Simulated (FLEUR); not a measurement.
## CrSe2: which magnetic order is lowest

Does CrSe2 prefer parallel or opposed moments?

Main program and level: FLEUR MaX-R8.1; PBE with U = 3.5 eV on Cr d; all-electron FLAPW, Dirac cores, scalar-relativistic bands.

## Step 1: Starting point

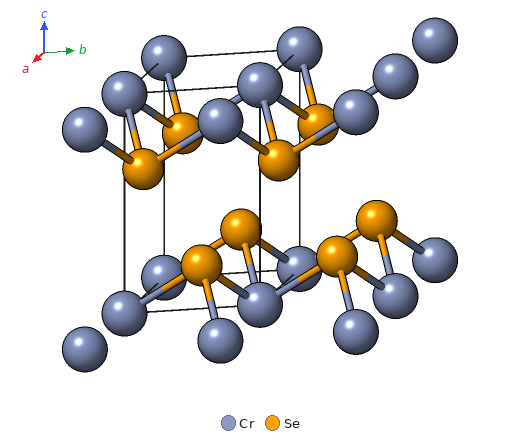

Start, viewed slightly off an axis; chromium light blue, selenium orange. 2×2×1 cells are drawn. Bonds to atoms that aren't drawn are left out. Some periodic images of atoms are drawn too.

As a file:

```cif
data_structure
_symmetry_space_group_name_H-M 'P-3m1'
_symmetry_Int_Tables_number 164
_cell_length_a 3.5281
_cell_length_b 3.5281
_cell_length_c 5.7730
_cell_angle_alpha 90.000
_cell_angle_beta 90.000
_cell_angle_gamma 120.000
_cell_volume 62.23
loop_
_atom_site_label
_atom_site_type_symbol
_atom_site_symmetry_multiplicity
_atom_site_Wyckoff_symbol
_atom_site_fract_x
_atom_site_fract_y
_atom_site_fract_z
_atom_site_occupancy
Cr1 Cr 1 a 0.00000 0.00000 0.00000 1
Se1 Se 2 d 0.66667 0.33333 0.75285 1
```

The cell comes from a database of computed structures and need not be the stable phase.

## Step 2: Order 1, typed as ferro +

The parallel start is the test of whether parallel moments hold. The U counters the self-interaction that shrinks the moments of a localised shell.

inpgen writes inp.xml from crystal.txt; cutoffs, mixing, functional, smearing and local orbitals are then set in the file. The k list default-1 (kpts.xml, not shown) is a Γ-centred 8×8×4 mesh; where the ranks do not divide the number of points, some are split in two of half the weight.

inp.xml

```
<?xml version="1.0" encoding="UTF-8" standalone="no"?>
<fleurInput fleurInputVersion="0.39">
   <comment>
      CrSe2
   </comment>
   <calculationSetup>
      <cutoffs Kmax="3.6" Gmax="10.8" GmaxXC="10.8" numbands="0"/>
      <scfLoop itmax="120" minDistance="0.0001" maxIterBroyd="15" imix="Anderson" alpha="0.05" precondParam="0.0" spinf="2.0" sdNocoIR="T"/>
      <coreElectrons ctail="T" frcor="F" kcrel="0" coretail_lmax="0"/>
      <xcFunctional name="pbe" relativisticCorrections="F"/>
      <magnetism jspins="2"/>
      <soc l_soc="F" theta="0.0" phi="0.0" spav="F"/>
      <expertModes spex="0" secvar="F"/>
      <geometryOptimization l_f="F" forcealpha="1.0" forcemix="BFGS" epsdisp="0.00001" epsforce="0.00001"/>
      <ldaU l_linMix="F" mixParam="0.05" spinf="1.0"/>
   </calculationSetup>
   <cell>
      <bzIntegration valenceElectrons="46.0" mode="hist" fermiSmearingEnergy="0.00183747">
         <kPointListSelection listName="default-1"/>
         <xi:include xmlns:xi="http://www.w3.org/2001/XInclude" href="kpts.xml"> </xi:include>
      </bzIntegration>
      <xi:include xmlns:xi="http://www.w3.org/2001/XInclude" href="sym.xml"> </xi:include>
      <bulkLattice scale="1.0">
         <bravaisMatrix>
            <row-1>    6.6670781183330181     0.0000000000188973     0.0000000000000000</row-1>
            <row-2>   -3.3335390591665091     5.7738590194852479     0.0000000000000000</row-2>
            <row-3>    0.0000000000000000     0.0000000000000000    10.9094396806507401</row-3>
         </bravaisMatrix>
      </bulkLattice>
   </cell>
   <atomSpecies>
      <species name="Chromium (3.000" element="Cr" atomicNumber="24">
         <mtSphere radius="2.29" gridPoints="757" logIncrement="0.016"/>
         <atomicCutoffs lmax="8" lnonsphr="6"/>
         <electronConfig flipSpins="F">
            <coreConfig>(1s1/2) (2s1/2) (2p1/2) (2p3/2)</coreConfig>
            <valenceConfig>(3s1/2) (3p1/2) (3p3/2) (4s1/2) (3d3/2) (3d5/2)</valenceConfig>
            <stateOccupation state="(4s1/2)" spinUp="0.5" spinDown="0.5"/>
            <stateOccupation state="(3d3/2)" spinUp="1.0" spinDown="1.0"/>
            <stateOccupation state="(3d5/2)" spinUp="3.0" spinDown="0.0"/>
         </electronConfig>
         <energyParameters s="4" p="4" d="3" f="4"/>
         <ldaU l="2" U="3.5" J="0.0" l_amf="F"/>
         <lo type="SCLO" l="0" n="3" eDeriv="0"/>
         <lo type="SCLO" l="1" n="3" eDeriv="0"/>
      </species>
      <species name="Selenium (Se)" element="Se" atomicNumber="34">
         <mtSphere radius="2.29" gridPoints="757" logIncrement="0.016"/>
         <atomicCutoffs lmax="8" lnonsphr="6"/>
         <electronConfig flipSpins="F">
            <coreConfig>(1s1/2) (2s1/2) (2p1/2) (2p3/2) (3s1/2) (3p1/2) (3p3/2)</coreConfig>
            <valenceConfig>(4s1/2) (3d3/2) (3d5/2) (4p1/2) (4p3/2)</valenceConfig>
            <stateOccupation state="(4p1/2)" spinUp="0.666667" spinDown="0.666667"/>
            <stateOccupation state="(4p3/2)" spinUp="1.333333" spinDown="1.333333"/>
         </electronConfig>
         <energyParameters s="4" p="4" d="3" f="4"/>
      </species>
   </atomSpecies>
   <atomGroups>
      <atomGroup species="Chromium (3.000">
         <relPos label="                   1">.0000000000 .0000000000 .0000000000</relPos>
         <force calculate="T" relaxXYZ="TTT"/>
      </atomGroup>
      <atomGroup species="Selenium (Se)">
         <relPos label="                   2">-1.000/3.000 1.000/3.000 -.2471489900</relPos>
         <relPos label="                   3">1.000/3.000 -1.000/3.000 .2471489900</relPos>
         <force calculate="T" relaxXYZ="TTT"/>
      </atomGroup>
   </atomGroups>
   <output dos="F" band="F" slice="F">
      <bandDOS minEnergy="-.5*Htr" maxEnergy="0.5*Htr" sigma="0.015" storeEVData="T"/>
      <plotting iplot="0" polar="F">
         <plot TwoD="T" vec1="  1.0  0.0  0.0" vec2="  0.0  1.0  0.0" vec3="  0.0  0.0  1.0" zero="  0.0  0.0  0.0" file="plot"/>
      </plotting>
      <moessbauerParams electricFieldGradient="F" isomerShift="F" coreHyperfine="F" valenceHyperfine="F"/>
   </output>
</fleurInput>
```

crystal.txt

```
CrSe2
&input film=F cartesian=F /
3.52806580358  0.00000000001  0.00000000000
-1.76403290179  3.05539461212  0.00000000000
0.00000000000  0.00000000000  5.77302686280
1.8897261246
1.0 1.0 1.0

3
24 0.00000000000  0.00000000000  0.00000000000 : 3.000
34 0.66666666667  0.33333333333  0.75285101000
34 0.33333333333  0.66666666667  0.24714899000

&kpt div1=8 div2=8 div3=4 gamma=T /
```

The run is started by

```bash
OMP_NUM_THREADS=1 inpgen -f crystal.txt > inpgen.log  # inp.xml is then edited as shown
OMP_NUM_THREADS=1 mpirun -n 4 fleur_MPI > fleur.log
```

What it wrote:

```text
Welcome to FLEUR        (www.flapw.de)
      MaX-Release 8.1          (www.max-centre.eu)

 ========== k-point set info ==========
 Selected k-point list: default-1
 k-point list type: mesh
 0 x 0 x 0
 Number of k points: 36

 ------------Calculation Setup---------------------------
 Number of MPI-tasks      :            4
 Number of PE/node        :            4
 Number of OMP-threads    :            1
 k-points in parallel     :            4
 pe's per k-point         :            1
 No of k-point loops      :            9
 Eigenvalue solver        :       lapack
 Number of basis functions:          361
 Approximate size of matrices (H+S) per k-point:         0.002 GB
 --------------------------------------------------------
 no density matrix found ... skipping LDA+U
 Reset of history
 Iteration:     1   Distance:      23.34925538 me/bohr^3
 Iteration:     2   Distance:      19.73933842 me/bohr^3
 Iteration:     3   Distance:      11.83123767 me/bohr^3
 Iteration:     4   Distance:       9.51028829 me/bohr^3
 Iteration:     5   Distance:       7.26343252 me/bohr^3
 Iteration:     6   Distance:       3.17409398 me/bohr^3
 Iteration:     7   Distance:       2.94566874 me/bohr^3
 Iteration:     8   Distance:       1.94093362 me/bohr^3
 Iteration:     9   Distance:       0.80611702 me/bohr^3
 Iteration:    10   Distance:       0.42270285 me/bohr^3
 Iteration:    11   Distance:       0.24435569 me/bohr^3
 Iteration:    12   Distance:       0.05733491 me/bohr^3
 Iteration:    13   Distance:       0.08925263 me/bohr^3
 Iteration:    14   Distance:       0.05946083 me/bohr^3
 Iteration:    15   Distance:       0.05671582 me/bohr^3
 Iteration:    16   Distance:       0.01740132 me/bohr^3
 Iteration:    17   Distance:       0.01235793 me/bohr^3
 Iteration:    18   Distance:       0.00883260 me/bohr^3
 Iteration:    19   Distance:       0.00596403 me/bohr^3
 Iteration:    20   Distance:       0.00222955 me/bohr^3
 Iteration:    21   Distance:       0.00227656 me/bohr^3
 Iteration:    22   Distance:       0.00117363 me/bohr^3
 Iteration:    23   Distance:       0.00022415 me/bohr^3
 Iteration:    24   Distance:       0.00008905 me/bohr^3

 ********************************************************************
 Run finished successfully
 Stop message:
   all done
 ********************************************************************

--- out.xml (last complete iteration) ---
<iteration numberForCurrentRun="   24" overallNumber="   24">
         [... left out ...]
         <bandgap value="0.0000000000" units="eV"/>
         <sumValenceSingleParticleEnergies value="-42.4058338628" units="Htr"/>
         <FermiEnergy value="0.2105306421" units="Htr"/>
         <valenceDensity>
            <mtCharges spin="1">
               <mtCharge atomType="1" total="7.7756060" s="1.1395099" p="3.1315485" d="3.4902459" f="0.0119075"/>
               <mtCharge atomType="2" total="6.9660528" s="0.7822203" p="1.1716234" d="5.0039874" f="0.0061730"/>
            </mtCharges>
            <mtCharges spin="2">
               <mtCharge atomType="1" total="4.7384718" s="1.1049651" p="3.1134973" d="0.5027407" f="0.0139984"/>
               <mtCharge atomType="2" total="7.2147631" s="0.7841046" p="1.4270132" d="5.0007358" f="0.0022585"/>
            </mtCharges>
            <spinDependentCharge spin="1" total="24.2931013" interstitial="2.5853897" mtSpheres="21.7077116"/>
            <spinDependentCharge spin="2" total="21.7068987" interstitial="2.5389006" mtSpheres="19.1679981"/>
            <totalCharge value="46.0000000000"/>
         </valenceDensity>
         [... left out ...]
         <allElectronCharges>
            <spinDependentCharge spin="1" total="47.2931013" interstitial="2.5855061" mtSpheres="44.7075953"/>
            <spinDependentCharge spin="2" total="44.7068987" interstitial="2.5390185" mtSpheres="42.1678801"/>
            <totalCharge value="91.9999999852"/>
         </allElectronCharges>
         <magneticMomentsInMTSpheres units="muBohr">
            <globalMagMoment atomType="1" vec="0.00000   0.00000   3.03713"/>
            <localMagMoment atomType="1" vec="0.00000   0.00000   3.03713"/>
            <globalMagMoment atomType="2" vec="0.00000   0.00000  -0.24871"/>
            <localMagMoment atomType="2" vec="0.00000   0.00000  -0.24871"/>
         </magneticMomentsInMTSpheres>
         <moessbauerParams unitsHFF="kG" unitsIS="e/bohr^3" unitsEFG="Htr/bohr^2">
         </moessbauerParams>
         <totalEnergy value="    -5911.2820654396" units="Htr">
            <sumOfEigenvalues value="    -3424.3213590743">
               <coreElectrons value="-3381.9155252115"/>
               <valenceElectrons value="-42.4058338628"/>
            </sumOfEigenvalues>
            <densityCoulombPotentialIntegral value="-9171.7037591324"/>
            <densityEffectivePotentialIntegral value="-9464.2717914329"/>
            <chargeDenXCDenIntegral value="-224.9789556357"/>
            <FockExchangeEnergyValence value="0.0000000000"/>
            <FockExchangeEnergyCore value="0.0000000000"/>
            <atomTypeDependentContributions atomType="1">
               <electronNucleiInteractionDifferentMTs value="1248.9412075055"/>
               <MadelungTerm value="-9.5161626295"/>
            </atomTypeDependentContributions>
            <atomTypeDependentContributions atomType="2">
               <electronNucleiInteractionDifferentMTs value="5848.6555176276"/>
               <MadelungTerm value="-33.4648827592"/>
            </atomTypeDependentContributions>
            <dftUCorrection value="-0.1761079256"/>
            <tkbTimesEntropy value="0.0003053176"/>
            <freeEnergy value="-5911.2823707572"/>
            <extrapolationTo0K value="-5911.2822180984"/>
         </totalEnergy>
         <ldaUDensityMatrix>
            <densityMatrixFor spin="1" atomType="1" uIndex="1" l="2" U="3.50000000" J="0.00000000">
               (+0.73202,+0.00000) (+0.00000,+0.00000) (+0.00000,+0.00000) (+0.00000,-0.19841) (+0.00000,+0.00000)
               (+0.00000,+0.00000) (+0.57728,+0.00000) (+0.00000,+0.00000) (+0.00000,+0.00000) (+0.00000,+0.19841)
               (+0.00000,+0.00000) (+0.00000,+0.00000) (+0.87166,+0.00000) (+0.00000,+0.00000) (+0.00000,+0.00000)
               (+0.00000,+0.19841) (+0.00000,+0.00000) (+0.00000,+0.00000) (+0.57728,+0.00000) (+0.00000,+0.00000)
               (+0.00000,+0.00000) (+0.00000,-0.19841) (+0.00000,+0.00000) (+0.00000,+0.00000) (+0.73202,+0.00000)
            </densityMatrixFor>
            <densityMatrixFor spin="2" atomType="1" uIndex="1" l="2" U="3.50000000" J="0.00000000">
               (+0.09088,+0.00000) (+0.00000,+0.00000) (+0.00000,+0.00000) (+0.00000,+0.07736) (+0.00000,+0.00000)
               (+0.00000,+0.00000) (+0.14382,+0.00000) (+0.00000,+0.00000) (+0.00000,+0.00000) (+0.00000,-0.07736)
               (+0.00000,+0.00000) (+0.00000,+0.00000) (+0.03336,+0.00000) (+0.00000,+0.00000) (+0.00000,+0.00000)
               (+0.00000,-0.07736) (+0.00000,+0.00000) (+0.00000,+0.00000) (+0.14382,+0.00000) (+0.00000,+0.00000)
               (+0.00000,+0.00000) (+0.00000,+0.07736) (+0.00000,+0.00000) (+0.00000,+0.00000) (+0.09088,+0.00000)
            </densityMatrixFor>
         </ldaUDensityMatrix>
         <ldaUDensityMatrixConvergence>
            <distance spin="1" distance="0.000006"/>
            <distance spin="2" distance="0.000004"/>
         </ldaUDensityMatrixConvergence>
         <densityConvergence units="me/bohr^3">
            <chargeDensity spin="1" distance="0.0000694548"/>
            <chargeDensity spin="2" distance="0.0000387496"/>
            <overallChargeDensity distance="0.0000687128"/>
            <spinDensity distance="0.0000890480"/>
         </densityConvergence>
      </iteration>
```

Wall time 21 s (4 MPI ranks of Arm Neoverse V2, shared host); peak memory 0.27 GiB; 85 s of CPU time.

Spin moment in the muffin-tin sphere by atom:

```
atom  spin moment in the muffin-tin sphere (μB)
 Cr1                                       3.04
 Se2                                      -0.25
 Se3                                      -0.25
```

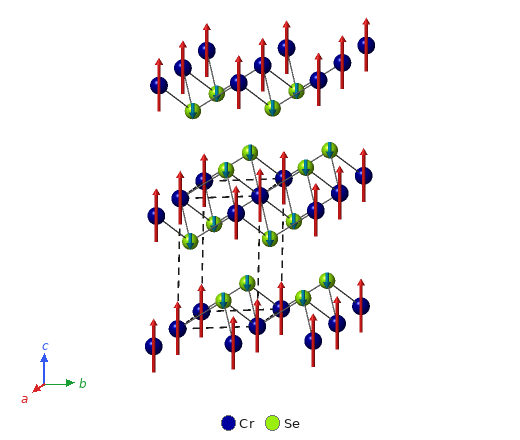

Spin moment in the muffin-tin sphere as arrows, the longest 3.04 μB. Up and down stand for the sign. Arrows give size and sign along the axis of quantisation, drawn up and down the page. Each arrow also spans its atom, so small moments look longer than they are. The two directions have two colours. Bonds to atoms that aren't drawn are left out. 2×2×2 cells are drawn. Some periodic images of atoms are drawn too.

Numbers from this step:

* free energy: -160854.1878 eV
* program's band gap on this mesh (in a metal only a level spacing): 0 eV
* magnetization: 2.586 μB
* final state: ferromagnetic, with opposed induced moments

After 24 cycles the largest moment stands at 3.04 μB.

(Part 1 of 3 ends here.)

[Logs and program files are shortened in this print: banners, set-up blocks, solver, clock and traceback lines can be left out without a mark of their own.]

[Logs are printed without paths, hosts, clocks, repeated set-up lines and the standing remarks that a program may print on its own settings, such as how far it seeks lower states.]

[Hosts, paths, dates, database ids (printed as entryN), source tags and the programs' standing remarks are cut or masked in the printed files.]

[Where a cell is said to come from a database of computed structures, the database is the Materials Project.]
